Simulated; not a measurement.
# Relaxation around C on the N site in AlN

C on the N site in AlN, a crystal with space group P6₃mc: neutral, in a supercell of 72 atoms whose total spin moment was set to 1 μB. The atoms were relaxed with r²SCAN.

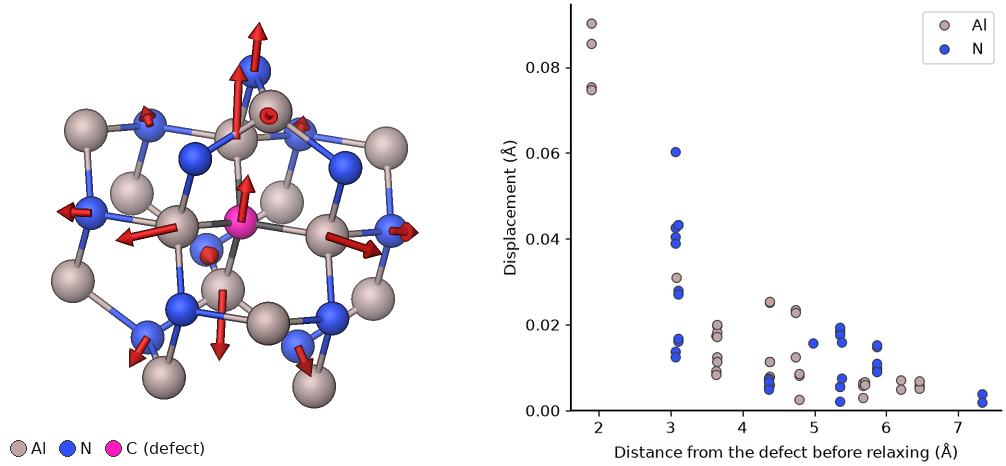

Left: the surroundings of the defect before relaxing, with arrows 17 times as long as the displacements. Right: how far each other atom moves.

The nearest neighbours of the C atom are four Al. Their distance from it grows from 1.89 to 1.95 Å on average. They don't all do so alike: afterwards they lie between 1.92 and 2.00 Å away. The largest displacement of another atom is 0.09 Å; beyond 4.7 Å, half the shortest distance between a defect and its periodic image, no atom moves by more than 0.03 Å.

Run time: 3.4 min on 4 threads of Arm Neoverse V1, shared host (relaxation of atoms, r2SCAN, spin-polarised, Al36CN35, 72 atoms, k-mesh 1×1×1, cutoff 500 eV).
